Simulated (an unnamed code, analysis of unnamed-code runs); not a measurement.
# Reproducing a measured hyperfine coupling: H centre (neutral interstitial F) in CaF2

Subject: H centre (neutral interstitial F) in CaF2. Wanted: its hyperfine coupling, in one set-up (HSE06 on PBE structures, 96-site cell, PBE lattice, 420 eV, k: 2x2x2 shifted 0.5 0.5 0.5 then the zone centre alone). The model is a cell of 96 host atoms with 1 F put in. The isotropic coupling follows from the spin density at the nucleus, the nuclear g-factor and the total spin. Exact exchange opens the gap, stiffens bonds and lessens the self-interaction error, at many times the cost.

What was measured. 19F on the interstitial side, contact part, printed as 230 G: 644.6 MHz, by EPR (spin resonance) (quoted in “Geometry and charge distribution of H centres in the fluorite structure”, 1981, S Parker, K S Song, C R A Catlow and A M Stoneham, quoting earlier work (1974)). 19F on the lattice side, contact part, printed as 221 G: 619.4 MHz, by EPR (spin resonance) (quoted in “Geometry and charge distribution of H centres in the fluorite structure”, 1981, S Parker, K S Song, C R A Catlow and A M Stoneham, quoting earlier work (1974)).

Main program and level: unnamed code; plane-wave PAW DFT, PBE; relaxation of all atoms of a defect supercell.

### Step 1. Starting point

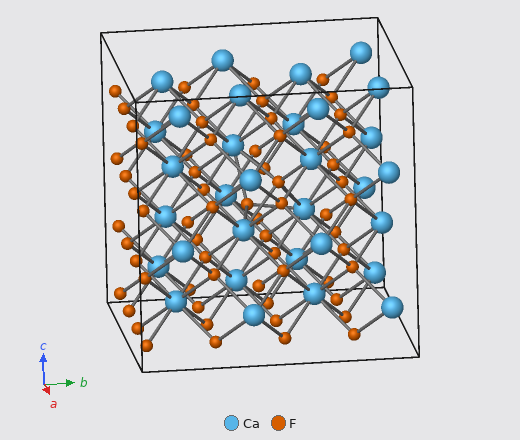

The starting structure, seen slightly off an axis (calcium blue, fluorine orange).

The cell holds 97 atoms: 32 Ca and 65 F. Its edges and angles: a = 11.021 Å, b = 11.021 Å, c = 11.021 Å, α = 90.0°, β = 90.0°, γ = 90.0°. It derives from CaF2 (space group Fm-3m). Nearest the centre at fractional (0.333, 0.333, 0.333): F97 at 0.81 Å, F12 at 1.16 Å, Ca27 at 2.25 Å, Ca16 at 2.25 Å, Ca50 at 2.25 Å, F6 at 2.38 Å, F7 at 2.38 Å, F8 at 2.38 Å.

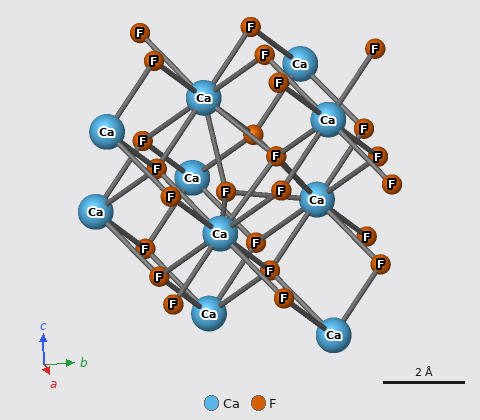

The atoms within 5 Å of the centre.

The host's primitive cell comes from a first run (plane-wave PAW DFT, PBE; relaxation of the host's cell and atoms): vectors of 3.896, 3.896 and 3.896 Å. That is 13.94 Å³ an atom, 2.7 % over the diffraction cell's volume. The supercell is built on it.

### Step 2. Relaxation, charge 0

Every later number rests on the structure around the defect, so the atoms are relaxed at the host's lattice first.

File relax/input.yaml:

```yaml
relax:
  f_tol: 0.02
  max_steps: 80
  escape_saddle: false
crystal:
  lattice:
    - [11.02087043, 0.0, 0.0]
    - [0.0, 11.02087043, 0.0]
    - [0.0, 0.0, 11.02087043]
  atoms:
    - { symbol: Ca, position: [0.0, 0.0, 0.0] }
    - { symbol: Ca, position: [0.0, 0.25, 0.25] }
    - { symbol: Ca, position: [0.25, 0.0, 0.25] }
    - { symbol: Ca, position: [0.25, 0.25, 0.0] }
    - { symbol: F, position: [0.125, 0.125, 0.125] }
    - { symbol: F, position: [0.125, 0.375, 0.375] }
    - { symbol: F, position: [0.375, 0.125, 0.375] }
    - { symbol: F, position: [0.375, 0.375, 0.125] }
    - { symbol: F, position: [0.125, 0.125, 0.375] }
    - { symbol: F, position: [0.125, 0.375, 0.125] }
    - { symbol: F, position: [0.375, 0.125, 0.125] }
    - { symbol: F, position: [0.393337934, 0.393337934, 0.393337934] }
[... 3 atom lines left out ...]
    - { symbol: Ca, position: [0.25, 0.25, 0.5] }
    - { symbol: F, position: [0.125, 0.125, 0.625] }
[... 2 atom lines left out ...]
    - { symbol: F, position: [0.375, 0.375, 0.625] }
[... 1 atom line left out ...]
    - { symbol: F, position: [0.125, 0.375, 0.625] }
    - { symbol: F, position: [0.375, 0.125, 0.625] }
    - { symbol: F, position: [0.375, 0.375, 0.875] }
[... 2 atom lines left out ...]
    - { symbol: Ca, position: [0.25, 0.5, 0.25] }
[... 1 atom line left out ...]
    - { symbol: F, position: [0.125, 0.625, 0.125] }
[... 1 atom line left out ...]
    - { symbol: F, position: [0.375, 0.625, 0.375] }
[... 1 atom line left out ...]
    - { symbol: F, position: [0.125, 0.625, 0.375] }
[... 1 atom line left out ...]
    - { symbol: F, position: [0.375, 0.625, 0.125] }
    - { symbol: F, position: [0.375, 0.875, 0.375] }
    - { symbol: Ca, position: [0.0, 0.5, 0.5] }
[... 1 atom line left out ...]
    - { symbol: Ca, position: [0.25, 0.5, 0.75] }
    - { symbol: Ca, position: [0.25, 0.75, 0.5] }
    - { symbol: F, position: [0.125, 0.625, 0.625] }
[... 5 atom lines left out ...]
    - { symbol: F, position: [0.375, 0.625, 0.625] }
[... 2 atom lines left out ...]
    - { symbol: Ca, position: [0.5, 0.25, 0.25] }
[... 2 atom lines left out ...]
    - { symbol: F, position: [0.625, 0.125, 0.125] }
    - { symbol: F, position: [0.625, 0.375, 0.375] }
[... 2 atom lines left out ...]
    - { symbol: F, position: [0.625, 0.125, 0.375] }
    - { symbol: F, position: [0.625, 0.375, 0.125] }
[... 1 atom line left out ...]
    - { symbol: F, position: [0.875, 0.375, 0.375] }
    - { symbol: Ca, position: [0.5, 0.0, 0.5] }
    - { symbol: Ca, position: [0.5, 0.25, 0.75] }
[... 1 atom line left out ...]
    - { symbol: Ca, position: [0.75, 0.25, 0.5] }
[... 5 atom lines left out ...]
    - { symbol: F, position: [0.625, 0.375, 0.625] }
[... 2 atom lines left out ...]
    - { symbol: Ca, position: [0.5, 0.5, 0.0] }
    - { symbol: Ca, position: [0.5, 0.75, 0.25] }
    - { symbol: Ca, position: [0.75, 0.5, 0.25] }
[... 1 atom line left out ...]
    - { symbol: F, position: [0.625, 0.625, 0.125] }
[... 3 atom lines left out ...]
    - { symbol: F, position: [0.625, 0.625, 0.375] }
[... 3 atom lines left out ...]
    - { symbol: Ca, position: [0.5, 0.5, 0.5] }
[... 11 atom lines left out ...]
    - { symbol: F, position: [0.290438, 0.290438, 0.290438] }
basis:
  ecutwfc: 420
  xc_grid: 2
hamiltonian:
  xc: pbe
kpoints:
  mp_grid: { grid: [2, 2, 2], shift: [0.5, 0.5, 0.5] }
magnetization:
  spin_polarized: true
  initial_magnetization: 1
  spin_locking: { lock_magnetization: hard }
scf:
  occupations: { method: fermi_dirac, width: 0.01 }
  max_iter: 120
output:
  forces: true
checkpoint:
  write: "../relax.run"
  compress: false
  write_wavefunctions: true
  write_every: 100000
```

The run is started by

```console
> dft run input.yaml --threads 32 --pin off --max-ram 131891MiB --backend cuda --events-out ev --progress --plain --runs-dir out
```

Numbers of over 12 decimals in the logs are rounded to 6 here.

Log:

```text
[... repeated set-up lines and file paths are left out, and long positions are rounded to six places ...]
Engine: dft, aarch64-unknown-linux-gnu
Pseudopotentials: kind: paw
Pseudopotential: Ca, paw, valence charge 10, recommended cutoff 420 eV (normal), Ca.paw
Pseudopotential: F, paw, valence charge 7, recommended cutoff 420 eV (normal), F.paw
Functional definition: PBE
  parameter kappa = 0.804
  parameter beta = 0.066725
  exchange = pbe_x(kappa = kappa, mu = beta*pi^2/3)
  correlation = pbe_c(beta = beta)
[...]
Crystal: 97 atoms, lattice volume = 1338.590 Å³
Basis set: ecut = 420 eV, 26145 PW (Γ), exchange–correlation on 150×150×150 points (8 copies of the dense FFT grid, shifted against one another)
Bands: 485, of which v1, the nominal top of the filled ones, is band 388 counted from 1 (387 counted from 0)
Symmetry: 6 space group operations
Space group: R3m (ITA 160), of the structure as read, at distance tolerance 1.1e-4 Å
Magnetic group: BNS 160.65 (UNI 1295), of the structure as read, at distance tolerance 1.1e-4 Å
k-points: 2 of 8 (time reversal used)
Non-local potential: Ca, projectors of the file, l = 0: 3, l = 1: 2, l = 2: 2
Non-local potential: F, projectors of the file, l = 0: 2, l = 1: 2, l = 2: 1
PAW form: soft (Blöchl's): semilocal exchange-correlation on the pseudo side does not see the compensation charge
PAW one-centre angular grid: Ca, 110 points (default); XC on 64 Gauss nodes
PAW one-centre angular grid: F, 110 points (default); XC on 64 Gauss nodes
Initial density: superposition of atomic densities (chi_scale 0.1, normalization cell, long waves kept (reshape's long-wave potential 0.35 eV rms))
Starting moments: Σ|m| = 1 μB on 97 of 97 sites
Initial wavefunctions: pseudopotential atomic-orbital guess
[...]
Functional: x = pbe(κ = 0.804, μ = 0.219515), c = pbe(β = 0.066725)
SCF iter   1: F=—  HF=-110977.581766 eV  |Δ(HF+E_count)|=         —  Δρ=8.24e-2 (↑7.94e-2 ↓8.24e-2)  dr2=3.55e2  dr2_m=8.72e-1  M=1.000 μB ∫|m|=1.090 μB  Hψ=10788
preconditioner: auto → Resta (q_TF=auto, 2.491 Å⁻¹)  ε∞=11.8  [insulator: Δε(μ)=0.471 eV  Ē_g=6.113 eV  σ=0.010 eV  W_gap=1.00  n_scr=364 (ndim 8)  ℏωp=20.1 eV  f_vac=0.000  D(μ)=0.00/eV (n_scr^D=0)  ε∞_Penn≈11.8]
spin=Collinear: Resta preconditioning applied to the charge; magnetization (m = ρ↑ − ρ↓) channel mixes plain (no charge-response kernel on spin).
SCF iter   2: F=—  HF=-110905.560143 eV  |Δ(HF+E_count)|=    7.20e1  Δρ=3.23e-2 (↑3.01e-2 ↓3.23e-2)  dr2=7.39e1  dr2_m=7.35e-1  M=1.000 μB ∫|m|=1.091 μB  Hψ=3966
[...]
SCF iter  14: F=-110877.644230 eV  HF=-110877.644232 eV  |Δ(HF+E_count)|=   3.05e-5  Δρ=9.55e-6 (↑8.40e-6 ↓9.55e-6)  dr2=3.50e-6  dr2_m=4.61e-8  M=1.000 μB ∫|m|=1.087 μB  Hψ=4606
SCF 1 converged in 14 iterations: F = -110877.644230 eV  dr2 = 3.50e-6
  greatest PAW one-centre occupation: 0.995 electrons in one spin orbital (limit 2), on the Ca atom at site 84 (counted from 0), in its partial waves of l = 0
relax step   1: F+E_penalty+E_count = -110877.64423021 eV  Δ(F+E_penalty+E_count) = +0.000e0 eV  max|allowed force component| = 1.319e0 eV/Å  Δτ_max = 0.0000 Å  (14 SCF iters, dr2 threshold 1.00e-5 eV, accepted)
[... the SCF cycles and remarks between the steps are left out from here to the last step ...]
relax step   2: F+E_penalty+E_count = -110878.16161349 eV  Δ(F+E_penalty+E_count) = -5.174e-1 eV  max|allowed force component| = 6.749e-1 eV/Å  Δτ_max = 0.1816 Å  (8 SCF iters, dr2 threshold 1.00e-4 eV, accepted)
relax step   3: F+E_penalty+E_count = -110878.38684954 eV  Δ(F+E_penalty+E_count) = -2.252e-1 eV  max|allowed force component| = 4.018e-1 eV/Å  Δτ_max = 0.2000 Å  (8 SCF iters, dr2 threshold 2.85e-5 eV, accepted)
relax step   4: F+E_penalty+E_count = -110878.46401818 eV  Δ(F+E_penalty+E_count) = -7.717e-2 eV  max|allowed force component| = 1.273e-1 eV/Å  Δτ_max = 0.1815 Å  (8 SCF iters, dr2 threshold 4.23e-5 eV, accepted)
relax step   5: F+E_penalty+E_count = -110878.48391550 eV  Δ(F+E_penalty+E_count) = -1.990e-2 eV  max|allowed force component| = 3.795e-2 eV/Å  Δτ_max = 0.0628 Å  (8 SCF iters, dr2 threshold 1.62e-6 eV, accepted)
relax step   6: F+E_penalty+E_count = -110878.43785842 eV  Δ(F+E_penalty+E_count) = +4.606e-2 eV  max|allowed force component| = 2.316e-1 eV/Å  Δτ_max = 0.0987 Å  (10 SCF iters, rejected (line search))
[...]
SCF iter   4: F=—  HF=-110878.494247 eV  |Δ(HF+E_count)|=   9.59e-4  Δρ=2.74e-4 (↑1.61e-4 ↓2.74e-4)  dr2=1.28e-3  dr2_m=1.37e-4  M=1.000 μB ∫|m|=1.092 μB  Hψ=3004
SCF iter   5: F=—  HF=-110878.489514 eV  |Δ(HF+E_count)|=   4.73e-3  Δρ=1.39e-4 (↑7.13e-5 ↓1.39e-4)  dr2=3.68e-4  dr2_m=3.29e-5  M=1.000 μB ∫|m|=1.092 μB  Hψ=2992
[...]
SCF iter   8: F=—  HF=-110878.491070 eV  |Δ(HF+E_count)|=   4.14e-6  Δρ=5.88e-6 (↑4.39e-6 ↓5.88e-6)  dr2=6.65e-7  dr2_m=4.88e-8  M=1.000 μB ∫|m|=1.092 μB  Hψ=2990
SCF iter   9: F=—  HF=-110878.491070 eV  |Δ(HF+E_count)|=   2.03e-7  Δρ=2.03e-6 (↑1.84e-6 ↓2.03e-6)  dr2=1.23e-7  dr2_m=5.59e-9  M=1.000 μB ∫|m|=1.092 μB  Hψ=2994
SCF iter  10: F=-110878.491070 eV  HF=-110878.491070 eV  |Δ(HF+E_count)|=   1.37e-7  Δρ=1.18e-6 (↑1.04e-6 ↓1.18e-6)  dr2=4.13e-8  dr2_m=9.57e-10  M=1.000 μB ∫|m|=1.092 μB  Hψ=4928
SCF 7 converged in 10 iterations: F = -110878.491070 eV  dr2 = 4.13e-8
relax step   7: F+E_penalty+E_count = -110878.49107011 eV  Δ(F+E_penalty+E_count) = -7.155e-3 eV  max|allowed force component| = 1.643e-2 eV/Å  Δτ_max = 0.0423 Å  (10 SCF iters, accepted)
[...]
NSCF: frozen V_eff on 2 k-points
the band table was solved once a step of the walk had ended and its energy, with any forces and stress, was formed, with the checks that follow a solve (9377 applications of the Hamiltonian). They found nothing against the state; [...]
SCF converged after 10 iterations
Stability checked in part: among states of this total moment the steps that led to this state did not find it unstable. No probe was made; neither looks for a lower state of another moment (fixed_total_moment; see scf.lower_state_search)
Magnetization: 1.0000 μB (388.0000 up, 387.0000 down)
Absolute magnetization: 1.0941 μB (∫|ρ↑−ρ↓|, with the PAW one-centre terms)
Spin contamination: 0.0020 ħ² per cell (⟨S²⟩ above its minimum at these occupations)
Per-site moments (μB) at R_I (Å): [(0.000519743, 0.978892), (-0.000439488, 0.975177), (-0.000439488, 0.975177), [... 6 left out ...]
Free energy (F): -110878.491070 eV
Harris-Foulkes:  -110878.491070 eV  (|F-HF|=1.15e-9)
Internal energy: -110878.491070 eV  (E = F + TS)
E sigma→0 (E₀):  -110878.491070 eV
Fermi energy:    3.377212 (↑ 6.871762, ↓ 3.377197) eV
--- Per-component energies (eV) ---
  E_band       = -6164.588338
  E_kinetic    = 22384.142705
  E_local      = -58333.250456  (includes V_loc(G=0)·N_el)
  E_nonlocal   = 6795.125599
  E_hartree    = 20777.903714
  E_xc         = -9641.127160
  E_vxc        = -12206.434931  (∫ρ·V_xc dr)
  E_paw        = -40502.536741  (= ΣΔE_a)
  E_vpaw       = -6360.114558  (= ΣTr[D̂ρ^β])
  E_aug_tail   = 0.132925  (compensation charges beyond the density's cutoff)
  E_ewald      = -52358.881657
  E_smearing   = -0.000000  (= −TS)
  E_closure    = 0.000000  (closes the sum)
  Σ components = -110878.491070   (vs F -110878.491070, Δ=0.00e0)
--- Forces (eV/Å), atoms counted from 1 ---
  atom   1  Ca    -0.01083125    -0.01083125    -0.01083125
  atom   2  Ca    -0.00749925     0.00470323     0.00470323
  [... 3 atoms left out ...]
  atom   6  F      0.00027186    -0.00347673    -0.00347673
  [... 91 more lines of this table ...]
  max |Σ_I F_I| component: 2.54e-5 eV/Å
--- Band table (eV) ---
  k-point 0 ↑: bands = ["-33.1319", "-33.1251", "-33.1251", "-33.0806", "-33.0742", "-33.0742", "-33.0596", "-33.0369", "-33.0127", [... rest cut ...]
  k-point 1 ↑: bands = ["-33.1319", "-33.1251", "-33.1251", "-33.0806", "-33.0742", "-33.0742", "-33.0596", "-33.0369", "-33.0128", [... rest cut ...]
--- Relaxed structure (7 steps of the walk, 6 accepted, 0 SCFs on fresh bases) ---
  F+E_penalty+E_count = -110878.49107011 eV   max|allowed force component| = 1.643e-2 eV/Å
  atoms:
    - { symbol: Ca, position: [0.001021, 0.001021, 0.001021] }
    - { symbol: Ca, position: [0.001729, 0.253349, 0.253349] }
    [... 3 atoms left out ...]
    - { symbol: F, position: [0.113939, 0.382622, 0.382622] }
  [... 91 more lines of this table ...]
```

Run time: 12 s. Hardware: 1 × NVIDIA GB200 with 32 threads of Arm Neoverse V2, shared host; peak memory 3.6 GiB.

(Continued in part 2 of 2.)

[Logs are printed without paths, hosts, clocks, repeated set-up lines and the standing remarks that a program may print on its own settings, such as how far it seeks lower states.]

[Hosts, paths, dates, database ids (printed as entryN), source tags and the programs' standing remarks are cut or masked in the printed files.]

[For some hosts the program warned that the k-mesh of the response run may be too coarse for force constants and the static dielectric constant; such warnings are not shown here.]
